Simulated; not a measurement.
# P: vibrational, elastic and dielectric response, part 2 of 3

This session takes P and sets out to find the equilibrium cell, relax to small forces and stress, compute the elastic constants and compute the optical spectrum.

DFT LDA, scalar-relativistic, plane waves, PAW. The steps go on from the part before.

**5. A stricter relaxation, with the smearing for a metal**

The response runs start from a cell at rest, found with their own mesh and filling of the bands.

File input.yaml:

```yaml
crystal:
  lattice:
    - [2.4121893473, 0.0, 0.0]
    - [0.0, 2.4121893473, 0.0]
    - [0.0, 0.0, 2.4122624331]
  atoms:
    - { symbol: P, position: [0.0, 0.0, 0.0] }
basis:
  ecutwfc: 420
kpoints:
  mp_grid: { grid: [20, 20, 20] }
hamiltonian:
  xc: lda
scf:
  occupations: { method: fermi_dirac, width: 0.15 }
output:
  forces: true
  stress: true
  eigenvalues: true
relax:
  adjacent_minimum: "off"
  f_tol: 0.001
  max_steps: 60
  cell: { stress_tol: 0.01 }
```

Run with:

```
dft run input.yaml --threads 1 --pin off --max-ram 3072MiB --backend cpu --events-out ev --progress --plain --runs-dir out
```

The program printed, cut to the lines that bear on the results:

```text
Warning: 32 symmetry operations that the atoms keep within the bar at which the run's group was sought (crystal.symmetry.tolerance 1.0e-5, or twice it) were not taken beside the 16 unitary ones that the detection took (of a slab, those that keep its plane). If the more symmetric cell is [...]
Warning: RAYON_NUM_THREADS=1 ignored (pool sized by the plan → 1); use --threads N
[...]
Pseudopotentials: kind: paw
Pseudopotential: P, paw, valence charge 5, recommended cutoff 420 eV (normal), P.paw
Functional definition: SPW92
[...]
Crystal: 1 atoms, lattice volume = 14.036 Å³
Basis set: ecut = 420 eV, 257 PW (Γ)
[...]
        0.000000       0.002027       0.000000
        0.000000       0.000000       0.000645
  P = ⅓ Tr σ = 0.0016 GPa (0.016 kbar)
--- Band table (eV; the first three rows and the last of 726) ---
  k-point 0: bands = ["-5.4462", "16.5218", "16.5221", "16.5221", "18.0798", "18.0799", "25.8258"]
[...]
--- Relaxed structure (3 steps of the walk, 3 accepted, 1 SCFs on fresh bases) ---
  F+E_penalty+E_count = -725.99915877 eV   max|allowed force component| = 0.000e0 eV/Å   (the final SCF, on the basis selected at the relaxed cell)
  cell:  # Å, volume = 14.0627 Å³
    - [2.413727013298803, 0.0, 0.0]
    - [0.0, 2.413727013298803, 0.0]
    - [0.0, 0.0, 2.4137434108483227]
  atoms:
    - { symbol: P, position: [0.0, 0.0, 0.0] }
```

Wall time 23 s (1 thread of Arm Neoverse V2, shared host); peak memory 0.37 GiB.

Step by step:

```csv
step,energy from step 1 (eV/cell),largest force component (eV/Å),pressure (GPa),volume (Å³)
1,0.0000,0.0000,0.24,14.04
2,0.0000,0.0000,0.10,14.05
3,0.0000,0.0000,0.00,14.06
4,0.0000,0.0000,0.00,14.06
```

Step 1 is the start. Step 4 repeats the geometry before it on a plane-wave basis chosen anew for that cell, so its energy need not be comparable with the rows above.

|  | before | after | change |
| --- | --- | --- | --- |
| a (Å) | 2.412 | 2.414 | +0.1 % |
| b (Å) | 2.412 | 2.414 | +0.1 % |
| c (Å) | 2.412 | 2.414 | +0.1 % |
| volume (Å³/atom) | 14.04 | 14.06 | +0.2 % |
| shortest distance (Å) | 2.412 | 2.414 | +0.1 % |
| space group (0.01 Å) | Pm-3m | Pm-3m | same |

**6. Strained cells: the elastic tensor**

File input.yaml:

```yaml
crystal:
  lattice:
    - [2.4137270133, 0.0, 0.0]
    - [0.0, 2.4137270133, 0.0]
    - [0.0, 0.0, 2.4137434108]
  atoms:
    - { symbol: P, position: [0.0, 0.0, 0.0] }
basis:
  ecutwfc: 420
kpoints:
  mp_grid: { grid: [20, 20, 20] }
hamiltonian:
  xc: lda
scf:
  occupations: { method: fermi_dirac, width: 0.15 }
output:
  forces: true
  stress: true
  eigenvalues: true
elastic:
  mode: relaxed_ion
  amplitude: 0.005
```

Run with:

```
dft run input.yaml --threads 1 --pin off --max-ram 3072MiB --backend cpu --events-out ev --progress --plain --runs-dir out
```

The program printed:

```text
Warning: 32 symmetry operations that the atoms keep within the bar at which the run's group was sought (crystal.symmetry.tolerance 1.0e-5, or twice it) were not taken beside the 16 unitary ones that the detection took (of a slab, those that keep its plane). If the more symmetric cell is meant, write the vectors of crystal.lattice to more decimals, or, with the positions in fractional coordinates, give it by lengths and angles (which lays the cell in the standard orientation, to which the deck's other Cartesian keys then refer), with the lengths that are meant to be equal typed equal, the angles likewise, and each angle that the symmetry fixes typed at its exact value (of a frozen-density pass: in the run whose state it reads). The detection then takes those 32 too, where the atoms keep them as a group. The lattice (crystal.lattice as typed, or as saved on a frozen-density pass laid at its state's geometry) misses each of them by more than the tolerance, the farthest off changing a squared length by the fraction 1.4e-5. The run does not impose them: its cell is that one, or, where this deck is also told that its lattice was moved onto its group, that cell laid onto the operations that were taken. If the cell is strained on purpose, what lies past the tolerance is rightly left out.
Warning: RAYON_NUM_THREADS=1 ignored (pool sized by the plan → 1); use --threads N
[... 6 set-up lines as earlier in the session ...]
Crystal: 1 atoms, lattice volume = 14.063 Å³
Basis set: ecut = 420 eV, 257 PW (Γ)
Bands: 7, of which v1, the nominal top of the filled ones, is band 3 counted from 1 (2 counted from 0)
[... 1 set-up line as earlier in the session ...]
k-points: 726 of 8000
[... 7 set-up lines as earlier in the session ...]
SCF iter   1: F=—  HF=-726.000673 eV  |F-HF|=—  |Δ(HF+E_count)|=         —  Δρ=5.05e-3  dr2=3.02e-3  ethr=1.77e-3  ⟨swp⟩=5.9  Hψ=46568  notcnv=0
preconditioner: auto → none  [metal: Δε(μ)=0.011 eV  Ē_g=16.031 eV  σ=0.150 eV  W_gap=0.02  n_scr=0 (ndim 8)  ℏωp=22.1 eV  f_vac=0.000  D(μ)=0.33/eV (n_scr^D=0)]
SCF iter   2: F=—  HF=-725.999275 eV  |F-HF|=—  |Δ(HF+E_count)|=   1.40e-3  Δρ=1.70e-3  dr2=2.69e-4  ethr=6.05e-5  ⟨swp⟩=1.3  Hψ=11229  notcnv=0
SCF iter   3: F=—  HF=-725.999158 eV  |F-HF|=—  |Δ(HF+E_count)|=   1.17e-4  Δρ=2.54e-4  dr2=3.66e-6  ethr=5.38e-6  ⟨swp⟩=2.2  Hψ=6851  notcnv=0
SCF iter   4: F=—  HF=-725.999159 eV  |F-HF|=—  |Δ(HF+E_count)|=   7.52e-7  Δρ=3.10e-5  dr2=1.62e-7  ethr=7.32e-8  ⟨swp⟩=2.0  Hψ=6869  notcnv=0
SCF iter   5: F=—  HF=-725.999159 eV  |F-HF|=—  |Δ(HF+E_count)|=   7.65e-8  Δρ=2.38e-6  dr2=9.85e-10  ethr=3.23e-9  ⟨swp⟩=2.2  Hψ=6890  notcnv=0
SCF iter   6: F=—  HF=-725.999159 eV  |F-HF|=—  |Δ(HF+E_count)|=  4.65e-10  Δρ=1.51e-7  dr2=3.35e-12  ethr=1.97e-11  ⟨swp⟩=2.3  Hψ=6984  notcnv=0
SCF iter   7: F=-725.999159 eV  HF=-725.999159 eV  |F-HF|=2.27e-13  |Δ(HF+E_count)|=  2.05e-12  Δρ=6.17e-9  dr2=5.15e-15  ethr=1.00e-12  ⟨swp⟩=6.4  Hψ=24387  notcnv=0
SCF 1 converged in 7 iterations: F = -725.999159 eV  dr2 = 5.15e-15
Crystal: 1 atoms, lattice volume = 13.922 Å³
Basis set: ecut = 420 eV, 255 PW (Γ)
Symmetry: 8 space group operations
k-points: 1331 of 8000
[... 2 set-up lines as earlier in the session ...]
iter 1 solved again at ethr=1.65e-6 eV; its pass at ethr=3.10e-3 eV (dr2=8.25e-5 eV) is discarded
SCF iter   1: F=—  HF=-725.997988 eV  |F-HF|=—  |Δ(HF+E_count)|=         —  Δρ=9.53e-4  dr2=1.00e-4  ethr=1.65e-6  ⟨swp⟩=2.5  Hψ=91049  notcnv=0  defer=13
preconditioner: auto → none  [metal: Δε(μ)=0.028 eV  Ē_g=16.118 eV  σ=0.150 eV  W_gap=0.05  n_scr=0 (ndim 8)  ℏωp=22.3 eV  f_vac=0.000  D(μ)=0.33/eV (n_scr^D=0)]
SCF iter   2: F=—  HF=-725.997958 eV  |F-HF|=—  |Δ(HF+E_count)|=   2.96e-5  Δρ=3.97e-4  dr2=1.51e-5  ethr=1.65e-6  ⟨swp⟩=1.2  Hψ=9692  notcnv=0  defer=13
[... 4 lines left out ...]
SCF 2 converged in 6 iterations: F = -725.997954 eV  dr2 = 7.02e-14
Crystal: 1 atoms, lattice volume = 14.203 Å³
[... 2 lines left out ...]
preconditioner: auto → none  [metal: Δε(μ)=0.030 eV  Ē_g=15.946 eV  σ=0.150 eV  W_gap=0.05  n_scr=0 (ndim 8)  ℏωp=22.0 eV  f_vac=0.000  D(μ)=0.33/eV (n_scr^D=0)]
[... 4 lines left out ...]
SCF 3 converged in 5 iterations: F = -725.998047 eV  dr2 = 1.59e-14
Crystal: 1 atoms, lattice volume = 14.133 Å³
[... 1 line left out ...]
preconditioner: auto → none  [metal: Δε(μ)=0.020 eV  Ē_g=15.991 eV  σ=0.150 eV  W_gap=0.03  n_scr=0 (ndim 8)  ℏωp=22.1 eV  f_vac=0.000  D(μ)=0.33/eV (n_scr^D=0)]
[... 3 lines left out ...]
SCF 4 converged in 4 iterations: F = -725.998876 eV  dr2 = 2.78e-16
Crystal: 1 atoms, lattice volume = 13.992 Å³
[... 1 line left out ...]
preconditioner: auto → none  [metal: Δε(μ)=0.014 eV  Ē_g=16.073 eV  σ=0.150 eV  W_gap=0.02  n_scr=0 (ndim 8)  ℏωp=22.2 eV  f_vac=0.000  D(μ)=0.33/eV (n_scr^D=0)]
[... 3 lines left out ...]
SCF 5 converged in 4 iterations: F = -725.998863 eV  dr2 = 6.91e-17
[... 7 lines left out ...]
SCF 6 converged in 6 iterations: F = -725.997955 eV  dr2 = 6.21e-14
[... 6 lines left out ...]
SCF 7 converged in 5 iterations: F = -725.998046 eV  dr2 = 1.61e-14
[... 4 lines left out ...]
SCF 8 converged in 4 iterations: F = -725.998875 eV  dr2 = 3.30e-16
[... 4 lines left out ...]
SCF 9 converged in 4 iterations: F = -725.998864 eV  dr2 = 6.96e-17
Crystal: 1 atoms, lattice volume = 14.062 Å³
Symmetry: 4 space group operations
k-points: 2222 of 8000
[... 2 lines left out ...]
preconditioner: auto → none  [metal: Δε(μ)=0.007 eV  Ē_g=16.031 eV  σ=0.150 eV  W_gap=0.01  n_scr=0 (ndim 8)  ℏωp=22.1 eV  f_vac=0.000  D(μ)=0.33/eV (n_scr^D=0)]
[... 4 lines left out ...]
SCF 10 converged in 5 iterations: F = -725.998881 eV  dr2 = 3.56e-14
[... 5 lines left out ...]
SCF 11 converged in 4 iterations: F = -725.998881 eV  dr2 = 7.89e-14
[... 1 line left out ...]
preconditioner: auto → none  [metal: Δε(μ)=0.002 eV  Ē_g=16.029 eV  σ=0.150 eV  W_gap=0.00  n_scr=0 (ndim 8)  ℏωp=22.1 eV  f_vac=0.000  D(μ)=0.33/eV (n_scr^D=0)]
[... 2 lines left out ...]
SCF 12 converged in 3 iterations: F = -725.999089 eV  dr2 = 6.12e-15
[... 3 lines left out ...]
SCF 13 converged in 3 iterations: F = -725.999089 eV  dr2 = 6.42e-15
k-points: 1221 of 8000
[... 6 lines left out ...]
SCF 14 converged in 5 iterations: F = -725.998881 eV  dr2 = 3.49e-14
[... 1 line left out ...]
SCF iter   1: F=—  HF=-725.998881 eV  |F-HF|=—  |Δ(HF+E_count)|=         —  Δρ=2.07e-5  dr2=5.15e-8  ethr=1.09e-9  ⟨swp⟩=2.1  Hψ=79965  notcnv=0  defer=2
SCF iter   2: F=—  HF=-725.998881 eV  |F-HF|=—  |Δ(HF+E_count)|=   1.21e-8  Δρ=9.01e-6  dr2=8.05e-9  ethr=1.03e-9  ⟨swp⟩=1.0  Hψ=8478  notcnv=0  defer=2
SCF iter   3: F=—  HF=-725.998881 eV  |F-HF|=—  |Δ(HF+E_count)|=   1.40e-9  Δρ=1.05e-6  dr2=7.86e-11  ethr=1.61e-10  ⟨swp⟩=1.1  Hψ=8549  notcnv=0  defer=2
SCF iter   4: F=-725.998881 eV  HF=-725.998881 eV  |F-HF|=3.41e-13  |Δ(HF+E_count)|=  1.82e-12  Δρ=3.05e-8  dr2=7.80e-14  ethr=1.00e-12  ⟨swp⟩=4.1  Hψ=30608  notcnv=0
SCF 15 converged in 4 iterations: F = -725.998881 eV  dr2 = 7.80e-14
SCF iter   1: F=—  HF=-725.999089 eV  |F-HF|=—  |Δ(HF+E_count)|=         —  Δρ=8.72e-7  dr2=2.05e-11  ethr=1.00e-12  ⟨swp⟩=8.6  Hψ=77786  notcnv=0  defer=2
SCF iter   2: F=—  HF=-725.999089 eV  |F-HF|=—  |Δ(HF+E_count)|=  2.52e-11  Δρ=4.22e-7  dr2=4.04e-12  ethr=4.10e-13 (applied; sched 1.00e-12)  ⟨swp⟩=1.1  Hψ=18382  notcnv=0  defer=21
SCF iter   3: F=-725.999089 eV  HF=-725.999089 eV  |F-HF|=1.14e-13  |Δ(HF+E_count)|=  9.21e-12  Δρ=2.51e-8  dr2=6.16e-15  ethr=1.00e-12  ⟨swp⟩=3.7  Hψ=28731  notcnv=0
SCF 16 converged in 3 iterations: F = -725.999089 eV  dr2 = 6.16e-15
SCF iter   1: F=—  HF=-725.999089 eV  |F-HF|=—  |Δ(HF+E_count)|=         —  Δρ=8.70e-7  dr2=2.05e-11  ethr=1.00e-12  ⟨swp⟩=9.2  Hψ=80276  notcnv=0  defer=2
SCF iter   2: F=—  HF=-725.999089 eV  |F-HF|=—  |Δ(HF+E_count)|=  2.74e-11  Δρ=4.21e-7  dr2=4.04e-12  ethr=4.09e-13 (applied; sched 1.00e-12)  ⟨swp⟩=1.0  Hψ=18361  notcnv=0  defer=23
SCF iter   3: F=-725.999089 eV  HF=-725.999089 eV  |F-HF|=3.41e-13  |Δ(HF+E_count)|=  9.09e-12  Δρ=2.51e-8  dr2=6.41e-15  ethr=1.00e-12  ⟨swp⟩=3.6  Hψ=28480  notcnv=0
SCF 17 converged in 3 iterations: F = -725.999089 eV  dr2 = 6.41e-15
SCF converged after 7 iterations
Free energy (F): -725.999159 eV
Harris-Foulkes:  -725.999159 eV  (|F-HF|=2.27e-13)
Internal energy: -725.974968 eV  (E = F + TS)
E sigma→0 (E₀):  -725.987064 eV
Entropy (-TS):   -0.024191 eV (-24.191 meV/atom)
Fermi energy:    11.464709 eV
--- Per-component energies (eV) ---
  E_band       = 22.569079
  E_kinetic    = 72.783949
  E_local      = -25.173997  (includes V_loc(G=0)·N_el)
  E_nonlocal   = 34.724596
  E_hartree    = 5.449484
  E_xc         = -62.354784
  E_vxc        = -62.440584  (∫ρ·V_xc dr)
  E_paw        = -539.940140  (= ΣΔE_a)
  E_vpaw       = -8.223857  (= ΣTr[D̂ρ^β])
  E_aug_tail   = 0.000003  (compensation charges beyond the density's cutoff)
  E_ewald      = -211.581431
  E_core_change = 0.117351  (= ΣΔE_core)
  E_smearing   = -0.024191  (= −TS)
  E_closure    = 0.000000  (closes the sum)
  Σ components = -725.999159   (vs F -725.999159, Δ=0.00e0)
--- Forces (eV/Å), atoms counted from 1 ---
  atom   1  P      0.00000000     0.00000000     0.00000000
  max |Σ_I F_I| component: 2.96e-31 eV/Å
--- Stress (GPa, compression-positive) ---
        0.002028       0.000000       0.000000
        0.000000       0.002028       0.000000
        0.000000       0.000000       0.000645
  P = ⅓ Tr σ = 0.0016 GPa (0.016 kbar)
--- Band table (eV; the first three rows and the last of 726) ---
  k-point 0: bands = ["-5.4462", "16.5218", "16.5221", "16.5221", "18.0798", "18.0799", "25.8258"]
  k-point 1: bands = ["-5.3877", "15.2653", "16.5682", "16.5682", "18.1259", "19.2599", "26.0244"]
  k-point 2: bands = ["-5.2124", "13.4574", "16.7055", "16.7055", "18.2625", "20.8055", "26.6439"]
  k-point 725: bands = ["9.1677", "9.1677", "9.1679", "10.0508", "15.8919", "15.8920", "15.8920"]
--- Elastic constants: 4 strain directions × 4 members + reference (group order 16) ---
  dense FFT box of the reference and of every strained cell: 18×18×18
  strains applied: 11, 33, 23, 12; error gains: componentwise 1.00 (the most a stress slope's error grows in a printed constant), spectral 1.41 (1 for all six strains in a standard setting)
  C = ∂σ_k/∂η_j (tension-positive GPa; Voigt order 11 22 33 23 13 12):
       262.581     59.111     59.123      0.000      0.000     -0.000
        59.111    262.581     59.123      0.000      0.000     -0.000
        59.122     59.122    262.561      0.000      0.000     -0.000
         0.000      0.000      0.000     63.059      0.000      0.000
         0.000      0.000      0.000      0.000     63.059      0.000
        -0.000     -0.000      0.000      0.000      0.000     63.061
  reference stress σ⁰ (GPa):     -0.002     -0.002     -0.001     -0.000     -0.000     -0.000
  C* (energy form; C + prestress term) asymmetry max|C*_kj − C*_jk| = 5.434e-6 GPa — a small one proves nothing (zero by symmetry where the batch's group is 432, −43m or m−3m); a large one is finite-difference/SCF noise where every solve meets its electron count
  moduli (Voigt/Reuss/Hill, GPa): K = 126.94/126.94/126.94   G = 78.53/74.37/76.45   E = 191.00   ν = 0.249
  mechanically stable: yes (min eigenvalue of sym C = 63.06 GPa)
  strain η (Voigt 11):  stress-route row diagonal C_11 = 262.58 GPa, energy-path curvature d²(F+E_count+ΔE)/dδ²/Ω₀ = 262.59 GPa
    cells at ±δ against ±2δ: C11 263.09 and 264.62 GPa, apart by 0.58 % of the column's largest entry
         δ    σ_11 (GPa)             F (eV)   n_scf  n_hpsi   n_pw
    -1.000e-2      -2.8032        -725.9979540       6  181991    288   relax 0 steps, max|allowed force component| 0.00e0 eV/Å
    -5.000e-3      -1.3563        -725.9988633       4  155704    289   relax 0 steps, max|allowed force component| 0.00e0 eV/Å
     5.000e-3       1.2746        -725.9988760       4  156776    292   relax 0 steps, max|allowed force component| 0.00e0 eV/Å
     1.000e-2       2.4893        -725.9980473       5  161131    292   relax 0 steps, max|allowed force component| 0.00e0 eV/Å
  strain η (Voigt 33):  stress-route row diagonal C_33 = 262.56 GPa, energy-path curvature d²(F+E_count+ΔE)/dδ²/Ω₀ = 262.57 GPa
    cells at ±δ against ±2δ: C33 263.07 and 264.60 GPa, apart by 0.58 % of the column's largest entry
         δ    σ_33 (GPa)             F (eV)   n_scf  n_hpsi   n_pw
    -1.000e-2      -2.8015        -725.9979554       6   99417    288   relax 0 steps, max|allowed force component| 0.00e0 eV/Å
    -5.000e-3      -1.3548        -725.9988639       4   84964    289   relax 0 steps, max|allowed force component| 0.00e0 eV/Å
     5.000e-3       1.2759        -725.9988754       4   85577    292   relax 0 steps, max|allowed force component| 0.00e0 eV/Å
     1.000e-2       2.4905        -725.9980462       5   87832    292   relax 0 steps, max|allowed force component| 0.00e0 eV/Å
  strain η (Voigt 23):  stress-route row diagonal C_44 = 63.06 GPa, energy-path curvature d²(F+E_count+ΔE)/dδ²/Ω₀ = 63.03 GPa
    cells at ±δ against ±2δ: C44 63.11 and 63.28 GPa, apart by 0.26 % of the column's largest entry
         δ    σ_23 (GPa)             F (eV)   n_scf  n_hpsi   n_pw
    -1.000e-2      -0.6328        -725.9988812       5  282479    290   relax 0 steps, max|allowed force component| 0.00e0 eV/Å
    -5.000e-3      -0.3156        -725.9990890       3  258063    292   relax 0 steps, max|allowed force component| 0.00e0 eV/Å
     5.000e-3       0.3156        -725.9990890       3  254045    292   relax 0 steps, max|allowed force component| 0.00e0 eV/Å
     1.000e-2       0.6328        -725.9988812       4  258563    290   relax 0 steps, max|allowed force component| 0.00e0 eV/Å
  strain η (Voigt 12):  stress-route row diagonal C_66 = 63.06 GPa, energy-path curvature d²(F+E_count+ΔE)/dδ²/Ω₀ = 63.03 GPa
    cells at ±δ against ±2δ: C66 63.12 and 63.28 GPa, apart by 0.26 % of the column's largest entry
         δ    σ_12 (GPa)             F (eV)   n_scf  n_hpsi   n_pw
    -1.000e-2      -0.6328        -725.9988811       5  155284    290   relax 0 steps, max|allowed force component| 0.00e0 eV/Å
    -5.000e-3      -0.3156        -725.9990890       3  141653    292   relax 0 steps, max|allowed force component| 0.00e0 eV/Å
     5.000e-3       0.3156        -725.9990890       3  139409    292   relax 0 steps, max|allowed force component| 0.00e0 eV/Å
     1.000e-2       0.6328        -725.9988811       4  142122    290   relax 0 steps, max|allowed force component| 0.00e0 eV/Å
```

It took 2.2 min on 1 thread of Arm Neoverse V2, shared host; peak memory 0.56 GiB.

What follows for a polycrystal (Hill averages; density 3.657 g/cm³):

| quantity | value |
| --- | --- |
| bulk modulus B | 126.9 GPa |
| shear modulus G | 76.4 GPa |
| B/G | 1.66 |
| universal anisotropy index | 0.28 |
| sound speeds v_l, v_t | 7910, 4572 m/s |
| Debye temperature Θ | 626 K |

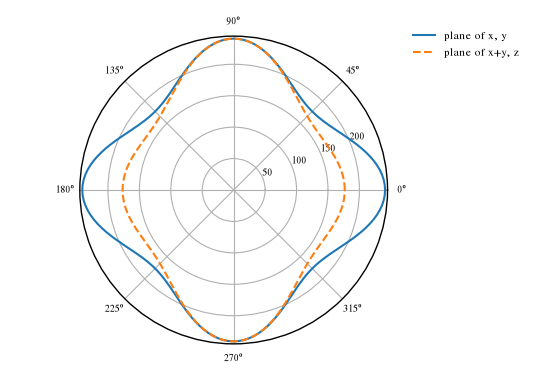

Young's modulus (GPa, as the radius) by direction in planes through the Cartesian axes; the angle runs from the first direction named to the second, and planes that repeat another are left out.

(Continued in part 3 of 3.)
